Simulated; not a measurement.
# Reflectivity of iridium

Iridium (Ir), space group Fm3̄m (No. 225), with a = 3.831 Å. The program computed the response with r²SCAN, from independent transitions between the bands, on a mesh of 20 × 20 × 20 k-points with the bands interpolated in between. The carriers enter as a Drude term with a damping of 0.05 eV, which is set by hand.

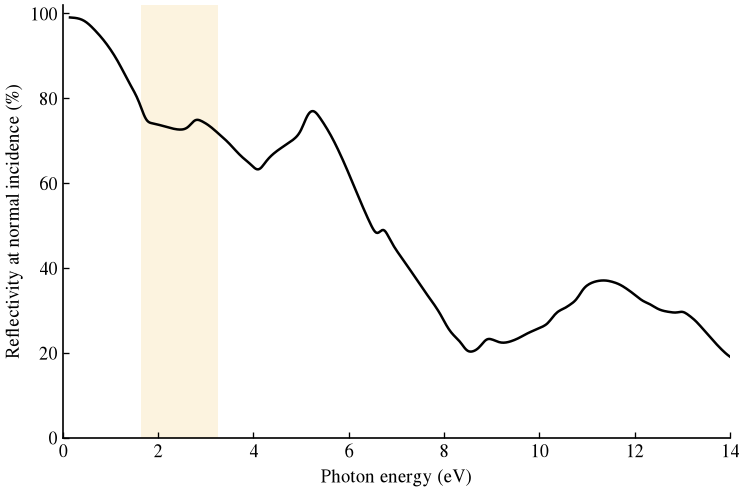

At 0.5 eV the metal reflects 98 % of the light. Within the visible range (shaded) the value runs between 72 and 78 %. Reflectivity falls under one half at 6.5 eV. The carriers alone would have a plasma energy of 10.9 eV; transitions between bands shape the curve as well.

Local fields are left out. Spin–orbit coupling, sizeable for Ir, isn't included.

Cost of the run (SCF, optical response and bands, r2SCAN, Ir, 1 atom, k-mesh 13×13×13, cutoff 500 eV, dense mesh 20×20×20): 14 s of wall time on 4 threads of Arm Neoverse V1, shared host.
